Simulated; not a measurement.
# CH4O (triplet): one geometry, many settings at distance O1–H3 along a hydrogen transfer = 1.208 Å

What do other methods and options give for CH4O (triplet) at this geometry, and how long do they take?

Method: the settings change from run to run; program: unnamed code, Gaussian basis.

9 further runs of the same task are left out: 7 that didn't finish, 2 set aside as unsound or not needed.

## 1. The geometry

The geometry derives from fragments relaxed apart (PBE0/def2-TZVP) and kept rigid, so it is no stationary point. A hydrogen atom is moved between rigid fragments.

6 atoms, charge 0, spin multiplicity 3.

Atoms are counted from 1 here; the program's logs count them from 0.

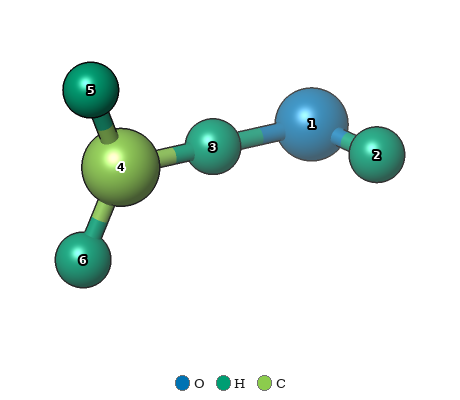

The geometry (oxygen blue, hydrogen teal, carbon green); atoms are numbered from 1 in the order of the file.

Geometry (Å):

```csv
atom,x (Å),y (Å),z (Å)
O1,-1.0801,-0.0291,0.0000
H2,-1.3295,0.8974,0.0000
H3,0.1279,-0.0291,0.0000
C4,1.2589,-0.0291,0.0000
H5,1.6733,-0.0291,0.9962
H6,1.6733,-0.0291,-0.9962
```

## 2. CCSD on ROHF/cc-pVDZ

Contents of in.yaml:

```yaml
crystal:
  periodic: [false, false, false]
  atoms:
    - {symbol: O, position_ang: [-1.080149, -0.029147, 0.000000]}
    - {symbol: H, position_ang: [-1.329459, 0.897428, 0.000000]}
    - {symbol: H, position_ang: [0.127851, -0.029147, 0.000000]}
    - {symbol: C, position_ang: [1.258851, -0.029147, 0.000000]}
    - {symbol: H, position_ang: [1.673319, -0.029147, 0.996161]}
    - {symbol: H, position_ang: [1.673319, -0.029147, -0.996161]}
basis:
  gaussian: {orbitals: cc-pVDZ}
magnetization: {spin_polarized: false, initial_magnetization: 2}
correlation: {method: ccsd, electrons: outside_noble_gas}
accuracy: high
```

Launch:

```sh
$ dft run in.yaml --threads 1 --pin off --events-out ev --progress --plain --max-ram 2393MiB
```

Standard output, cut to the lines that bear on the results:

```text
Functional definition: HF
  name "HF"
  cite "Fock, Z. Phys. 61, 126 (1930) doi:10.1007/BF01340294"
  parent pbe
[...]
1019 factors; integrals over basis functions are off by at most 3.3e-9 eV
[...]
mean field -3126.38544814 eV, -114.8925460791 hartree, gradient 2.4e-8 eV, S^2 2.000000; 6 other end points of the search recorded, 0 dependent functions left out
[...]
determinant -3126.38544814 eV, -114.8925460791 hartree, with singles and doubles -3135.94935866 eV, -115.2440133080 hartree
determinant -3125.21839101 eV, -114.8496575205 hartree, with singles and doubles -3134.23228565 eV, -115.1809120388 hartree
2 core orbitals not correlated: weight in the atoms' cores, before any rotation towards them, 1.000 or more for the frozen orbitals, at most 0.000 for the correlated occupied ones
reference -3126.38544814 eV, -114.8925460791 hartree; 8, 6 occupied and 38, 40 virtual orbitals, 1019 factors
second order -8.45526047 eV of doubles, -0.23801817 eV of singles
cycle   1  -9.56374980 eV  change    1.6e-4 eV  update   1.1e-3
[...]
cycle  19  -9.56411342 eV  change   7.8e-10 eV  update  5.8e-10
Total energy: -3135.94956156 eV, -115.2440207645 hartree
```

Run time: 6 s. Hardware: 1 thread of Intel Xeon Platinum 8488C, shared host.

From the report: correlation -9.5641 eV; T1 0.027; largest double amplitude 0.04.

## 3. CISD/STO-3G

Changes to in.yaml since step 2:

```diff
@@ -10,5 +10,4 @@
 basis:
-  gaussian: {orbitals: cc-pVDZ}
+  gaussian: {orbitals: STO-3G}
 magnetization: {spin_polarized: false, initial_magnetization: 2}
-correlation: {method: ccsd, electrons: outside_noble_gas}
-accuracy: high
+correlation: {active_space: {ras: {orbitals: [6, 2, 4], electrons: 14, max_holes: 2, max_particles: 2}, fixed_orbitals: true}}
```

Launched as before.

Standard output:

```text
Functional definition: HF
  name "HF"
  cite "Fock, Z. Phys. 61, 126 (1930) doi:10.1007/BF01340294"
  parent pbe
  exchange = exact_x
  correlation = 0
185 factors; integrals over basis functions are off by at most 3.2e-5 eV
mean field evaluation 1: about -3082.5812 eV, gradient 1.9e1 eV
mean field evaluation 2: about -3082.6497 eV, gradient 1.9e1 eV
mean field evaluation 4: about -3084.9723 eV, gradient 2.4e0 eV
mean field evaluation 8: about -3085.1042 eV, gradient 1.2e-1 eV
mean field evaluation 16: about -3084.3598 eV, gradient 3.6e-2 eV
mean field evaluation 32: about -3084.3604 eV, gradient 1.3e-1 eV
mean field -3085.10446457 eV, -113.3754979139 hartree, gradient 2.1e-6 eV, S^2 2.000000; 6 other end points of the search recorded, 0 dependent functions left out
reference -3085.10446457 eV, -113.3754979139 hartree; 10, 8 occupied and 4, 6 virtual orbitals, 185 factors
state -3087.77241671 eV, -113.4735433468 hartree
Total energy: -3087.77241671 eV, -113.4735433468 hartree
```

Run time: 0.3 s. Hardware: 1 thread of Intel Xeon Platinum 8488C, shared host.

From the report: 2,898 determinants.

## 4. MRCISD+Q(relaxed)(8,5)/STO-3G

Changes to in.yaml since step 3:

```diff
@@ -10,4 +10,7 @@
 basis:
-  gaussian: {orbitals: STO-3G}
+  gaussian: {orbitals: STO-3G, fitting: {mean_field: def2-universal-jkfit}}
 magnetization: {spin_polarized: false, initial_magnetization: 2}
-correlation: {active_space: {ras: {orbitals: [6, 2, 4], electrons: 14, max_holes: 2, max_particles: 2}, fixed_orbitals: true}}
+hamiltonian: {pseudopotentials: {relativity: scalar}}
+correlation: {method: fic_mrcisd_q_relaxed, electrons: outside_noble_gas, active_space: {window: {electrons: 8, orbitals: 5}}}
+accuracy: high
+scf: {lower_state_search: off}
```

The command is unchanged.

Standard output, cut to the lines that bear on the results:

```text
Functional definition: HF
  name "HF"
  cite "Fock, Z. Phys. 61, 126 (1930) doi:10.1007/BF01340294"
  parent pbe
[...]
224 factors; integrals over basis functions are off by at most 5.1e-3 eV
[...]
mean field -3086.48212383 eV, -113.4261259582 hartree, gradient 1.5e-8 eV, S^2 2.000000; 0 other end points of the search recorded, 0 dependent functions left out
reference -3086.48212383 eV, -113.4261259582 hartree; 10, 8 occupied and 4, 6 virtual orbitals, 224 factors
state -3086.48360808 eV, -113.4261805032 hartree
contracted CI cycle   1: correlation 0.00000000 eV, 0.0000000000 hartree, residual 1.15e1 eV
contracted CI cycle   2: correlation -2.49308677 eV, -0.0916192489 hartree, residual 2.61e0 eV
contracted CI cycle   3: correlation -2.64227531 eV, -0.0971018265 hartree, residual 8.07e-1 eV
contracted CI cycle   4: correlation -2.65705998 eV, -0.0976451533 hartree, residual 2.11e-1 eV
[...]
contracted CI cycle   7: correlation -2.65824810 eV, -0.0976888157 hartree, residual 7.55e-3 eV
contracted CI cycle   8: correlation -2.65824941 eV, -0.0976888640 hartree, residual 2.00e-3 eV
contracted CI cycle   9: correlation -2.65824950 eV, -0.0976888672 hartree, residual 5.60e-4 eV
contracted CI cycle  10: correlation -2.65824950 eV, -0.0976888674 hartree, residual 1.62e-4 eV
contracted CI cycle  11: correlation -2.65824950 eV, -0.0976888674 hartree, residual 4.12e-5 eV
contracted CI cycle  12: correlation -2.65824950 eV, -0.0976888674 hartree, residual 1.29e-5 eV
contracted CI cycle  13: correlation -2.65824950 eV, -0.0976888674 hartree, residual 3.87e-6 eV
state -3086.48360808 eV, -113.4261805032 hartree; corrected -3089.30281118 eV, -113.5297843063 hartree
WARN: 3 active orbitals are nearly empty or full. The corrections depend on them more than the energy does, and are more stable in an active space without them
Total energy: -3089.30281118 eV, -113.5297843063 hartree
Relativity: scalar
Checks for a lower state left out: stability, starts, cluster_reference, orbital_swaps, neighbouring_geometries, increment
```

Wall time 0.6 s (1 thread of Intel Xeon Platinum 8488C, shared host).

From the report: 17 determinants; active occupations 2.00, 2.00, 2.00, 1.00, 1.00. The report marks this result as in doubt.

## 5. MP2 on ROHF/STO-3G

Changes to in.yaml since step 4:

```diff
@@ -10,7 +10,6 @@
 basis:
-  gaussian: {orbitals: STO-3G, fitting: {mean_field: def2-universal-jkfit}}
+  gaussian: {orbitals: STO-3G}
 magnetization: {spin_polarized: false, initial_magnetization: 2}
 hamiltonian: {pseudopotentials: {relativity: scalar}}
-correlation: {method: fic_mrcisd_q_relaxed, electrons: outside_noble_gas, active_space: {window: {electrons: 8, orbitals: 5}}}
+correlation: {method: mp2, electrons: all}
 accuracy: high
-scf: {lower_state_search: off}
```

Launched as before.

Standard output:

```text
Functional definition: HF
  name "HF"
  cite "Fock, Z. Phys. 61, 126 (1930) doi:10.1007/BF01340294"
  parent pbe
  exchange = exact_x
  correlation = 0
224 factors; integrals over basis functions are off by at most 2.3e-8 eV
mean field evaluation 1: about -3083.9500 eV, gradient 1.9e1 eV
mean field evaluation 2: about -3084.0186 eV, gradient 1.9e1 eV
mean field evaluation 4: about -3086.3440 eV, gradient 2.4e0 eV
mean field evaluation 8: about -3086.4763 eV, gradient 1.2e-1 eV
mean field evaluation 16: about -3085.7333 eV, gradient 1.3e-1 eV
mean field evaluation 32: about -3086.4752 eV, gradient 4.6e-1 eV
mean field -3086.47651706 eV, -113.4259199131 hartree, gradient 7.7e-9 eV, S^2 2.000000; 6 other end points of the search recorded, 0 dependent functions left out
mean field evaluation 64: about -3085.8721 eV, gradient 7.4e-1 eV
reference -3086.47651706 eV, -113.4259199131 hartree; 10, 8 occupied and 4, 6 virtual orbitals, 224 factors
second order -1.74192865 eV of doubles, -0.16313803 eV of singles
Total energy: -3088.38158375 eV, -113.4959298224 hartree
Relativity: scalar
```

It took 0.21 s on 1 thread of Intel Xeon Platinum 8488C, shared host.

## 6. CASSCF(10,7)/6-31G*

Changes to in.yaml since step 5:

```diff
@@ -10,6 +10,4 @@
 basis:
-  gaussian: {orbitals: STO-3G}
+  gaussian: {orbitals: "6-31G*"}
 magnetization: {spin_polarized: false, initial_magnetization: 2}
-hamiltonian: {pseudopotentials: {relativity: scalar}}
-correlation: {method: mp2, electrons: all}
-accuracy: high
+correlation: {active_space: {window: {electrons: 10, orbitals: 7}, states: [{multiplicity: 3, weights: [1, 1]}], root: 0}}
```

Launched as before.

Standard output:

```text
Functional definition: HF
  name "HF"
  cite "Fock, Z. Phys. 61, 126 (1930) doi:10.1007/BF01340294"
  parent pbe
  exchange = exact_x
  correlation = 0
679 factors; integrals over basis functions are off by at most 2.2e-7 eV
mean field evaluation 1: about -3123.4446 eV, gradient 2.8e1 eV
mean field evaluation 2: about -3123.4464 eV, gradient 2.8e1 eV
mean field evaluation 4: about -3125.6820 eV, gradient 2.4e0 eV
mean field evaluation 8: about -3125.8388 eV, gradient 1.6e-1 eV
mean field evaluation 16: about -3124.6364 eV, gradient 6.1e-3 eV
mean field evaluation 32: about -3125.7039 eV, gradient 2.4e0 eV
mean field -3125.83895378 eV, -114.8724627816 hartree, gradient 3.6e-6 eV, S^2 2.000000; 6 other end points of the search recorded, 0 dependent functions left out
reference -3125.83895378 eV, -114.8724627816 hartree; 10, 8 occupied and 28, 30 virtual orbitals, 679 factors
state -3126.50569312 eV, -114.8969650004 hartree
state -3125.22100301 eV, -114.8497535097 hartree
Total energy: -3126.50569312 eV, -114.8969650004 hartree
```

Run time: 2.2 s. Hardware: 1 thread of Intel Xeon Platinum 8488C, shared host.

From the report: 441 determinants; active occupations (of the averaged states) 2.00, 2.00, 1.98, 1.50, 1.50, 1.00, 0.02.

## 7. BCCD/def2-SVP

Changes to in.yaml since step 6:

```diff
@@ -10,4 +10,6 @@
 basis:
-  gaussian: {orbitals: "6-31G*"}
-magnetization: {spin_polarized: false, initial_magnetization: 2}
-correlation: {active_space: {window: {electrons: 10, orbitals: 7}, states: [{multiplicity: 3, weights: [1, 1]}], root: 0}}
+  gaussian: {orbitals: def2-SVP}
+magnetization: {spin_polarized: true, initial_magnetization: 2}
+hamiltonian: {xc: {name: PBE0}}
+correlation: {method: bccd, electrons: outside_noble_gas}
+accuracy: high
```

Launched as before.

Standard output, cut to the lines that bear on the results:

```text
Functional definition: PBE0
  name "PBE0"
  cite "Adamo & Barone, J. Chem. Phys. 110, 6158 (1999) doi:10.1063/1.478522"
  cite "Perdew, Burke & Ernzerhof, Phys. Rev. Lett. 77, 3865 (1996) doi:10.1103/PhysRevLett.77.3865"
  parent pbe
[...]
1022 factors; integrals over basis functions are off by at most 3.5e-9 eV
[...]
mean field -3138.27967860 eV, -115.3296509860 hartree, gradient 2.1e-8 eV, S^2 2.010977; 0 other end points of the search recorded, 0 dependent functions left out
2 core orbitals not correlated: weight in the atoms' cores, before any rotation towards them, 1.000 or more for the frozen orbitals, at most 0.000 for the correlated occupied ones
reference -3123.77666602 eV, -114.7966751042 hartree; 8, 6 occupied and 38, 40 virtual orbitals, 1022 factors
second order -8.61428972 eV of doubles, -0.19372669 eV of singles
cycle   1  -9.12605059 eV  change   -3.2e-1 eV  update   5.6e-2
[...]
cycle  24  -9.38895949 eV  change  -7.2e-10 eV  update  4.9e-10
Total energy: -3133.16562551 eV, -115.1417130014 hartree
```

It took 6.5 s on 1 thread of Intel Xeon Platinum 8488C, shared host; peak memory 0.27 GiB.

From the report: ⟨S²⟩ of the determinant 2.011 (pure triplet: 2.00); correlation -9.3890 eV; largest double amplitude 0.04.

## 8. HF/STO-3G

Changes to in.yaml since step 7:

```diff
@@ -10,6 +10,6 @@
 basis:
-  gaussian: {orbitals: def2-SVP}
+  gaussian: {orbitals: STO-3G, fitting: {mean_field: def2-universal-jkfit}}
 magnetization: {spin_polarized: true, initial_magnetization: 2}
-hamiltonian: {xc: {name: PBE0}}
-correlation: {method: bccd, electrons: outside_noble_gas}
-accuracy: high
+hamiltonian: {xc: hf}
+scf: {lower_state_search: off}
+output: {orbitals: {seedname: orbitals}}
```

The command is unchanged.

Standard output:

```text
Functional definition: HF
  name "HF"
  cite "Fock, Z. Phys. 61, 126 (1930) doi:10.1007/BF01340294"
  parent pbe
  exchange = exact_x
  correlation = 0
these checks for a lower state are left out or cut short: stability, starts, cluster_reference, orbital_swaps, neighbouring_geometries, increment
224 factors; integrals over basis functions are off by at most 5.1e-3 eV
mean field evaluation 1: about -3083.1934 eV, gradient 1.5e1 eV
mean field evaluation 2: about -3085.1342 eV, gradient 5.1e0 eV
mean field evaluation 4: about -3085.4524 eV, gradient 6.7e-1 eV
mean field evaluation 8: about -3085.4658 eV, gradient 1.7e-6 eV
mean field -3085.46577035 eV, -113.3887756564 hartree, gradient 1.7e-6 eV, S^2 2.038222; 0 other end points of the search recorded, 0 dependent functions left out
reference -3085.46577035 eV, -113.3887756564 hartree; 10, 8 occupied and 4, 6 virtual orbitals, 224 factors
Total energy: -3085.46577035 eV, -113.3887756564 hartree
Checks for a lower state left out: stability, starts, cluster_reference, orbital_swaps, neighbouring_geometries, increment
```

Run time: 0.06 s. Hardware: 1 thread of Intel Xeon Platinum 8488C, shared host.

From the report: ⟨S²⟩ of the determinant 2.038 (pure triplet: 2.00).

## 9. CCSDT on ROHF/6-31G

Changes to in.yaml since step 8:

```diff
@@ -10,6 +10,7 @@
 basis:
-  gaussian: {orbitals: STO-3G, fitting: {mean_field: def2-universal-jkfit}}
-magnetization: {spin_polarized: true, initial_magnetization: 2}
-hamiltonian: {xc: hf}
-scf: {lower_state_search: off}
-output: {orbitals: {seedname: orbitals}}
+  gaussian: {orbitals: 6-31G}
+magnetization: {spin_polarized: false, initial_magnetization: 2}
+correlation: {method: ccsdt, electrons: outside_noble_gas}
+accuracy: high
+scf: {omitted_lower_state_checks: [cluster_reference]}
+output: {forces: true}
```

The command is unchanged.

Standard output, cut to the lines that bear on the results:

```text
Functional definition: HF
  name "HF"
  cite "Fock, Z. Phys. 61, 126 (1930) doi:10.1007/BF01340294"
  parent pbe
[...]
586 factors; integrals over basis functions are off by at most 3.4e-9 eV
[...]
mean field -3125.08555282 eV, -114.8447758069 hartree, gradient 1.4e-8 eV, S^2 2.000000; 4 other end points of the search recorded, 0 dependent functions left out
2 core orbitals not correlated: weight in the atoms' cores, before any rotation towards them, 1.000 or more for the frozen orbitals, at most 0.000 for the correlated occupied ones
reference -3125.08555282 eV, -114.8447758069 hartree; 8, 6 occupied and 16, 18 virtual orbitals, 586 factors
second order -5.11478144 eV of doubles, -0.18636505 eV of singles
cycle   1  -5.67463464 eV  change   -3.7e-1 eV  update   7.4e-2
[...]
cycle  25  -6.11980707 eV  change   3.6e-11 eV  update   1.0e-9
[...]
Total energy: -3131.20535989 eV, -115.0696745686 hartree
Atom 0 at    -1.080149    -0.029147     0.000000 Å, force    -1.819753    -1.553701    -0.000000 eV/Å
Atom 1 at    -1.329459     0.897428     0.000000 Å, force    -0.326216     1.608078     0.000000 eV/Å
Atom 2 at     0.127851    -0.029147     0.000000 Å, force    -0.673809    -0.238918    -0.000000 eV/Å
Atom 3 at     1.258851    -0.029147     0.000000 Å, force     1.310249     0.291622     0.000000 eV/Å
Atom 4 at     1.673319    -0.029147     0.996161 Å, force     0.754764    -0.053541     0.064727 eV/Å
Atom 5 at     1.673319    -0.029147    -0.996161 Å, force     0.754764    -0.053541    -0.064727 eV/Å
Dipole moment:     0.176382     0.387193     0.000000 e Å
Checks for a lower state left out: cluster_reference
```

It took 39 s on 1 thread of Intel Xeon Platinum 8488C, shared host; peak memory 0.48 GiB.

From the report: correlation -6.1198 eV; T1 0.029; largest double amplitude 0.04.

## 10. All runs side by side

Where basis and cores are those of an earlier UCCSDT(Q)/cc-pVDZ run (-3136.1769 eV), and the state is the same kind, the miss against it is given. † marks a result that the program doubts.

```csv
level,correlated,functions,energy (eV),from UCCSDT(Q) (meV),time
CCSD on ROHF/cc-pVDZ,outside noble gas,48,-3135.9496,227.4,6 s
CISD/STO-3G,valence,14,-3087.7724,,0.3 s
"MRCISD+Q(relaxed)(8,5)/STO-3G (relativity set) †",outside noble gas,14,-3089.3028,,0.6 s
MP2 on ROHF/STO-3G (relativity set),all,14,-3088.3816,,0.21 s
"CASSCF(10,7)/6-31G* (lowest root of an average)",,38,-3126.5057,,2.2 s
BCCD/def2-SVP (on PBE0 orbitals),outside noble gas,48,-3133.1656,,6.5 s
HF/STO-3G,,14,-3085.4658,,0.06 s
CCSDT on ROHF/6-31G,outside noble gas,26,-3131.2054,,39 s
```

## 11. Results

```
quantity                      value
    runs                          8
quickest          HF/STO-3G, 0.06 s
 slowest  CCSDT on ROHF/6-31G, 39 s
```

**Reading.** Total energies in different bases, with other cores or another treatment of relativity can't be set against each other. CCSDT on ROHF/6-31G took 642 times as long as HF/STO-3G; the jobs differ in more than the method.
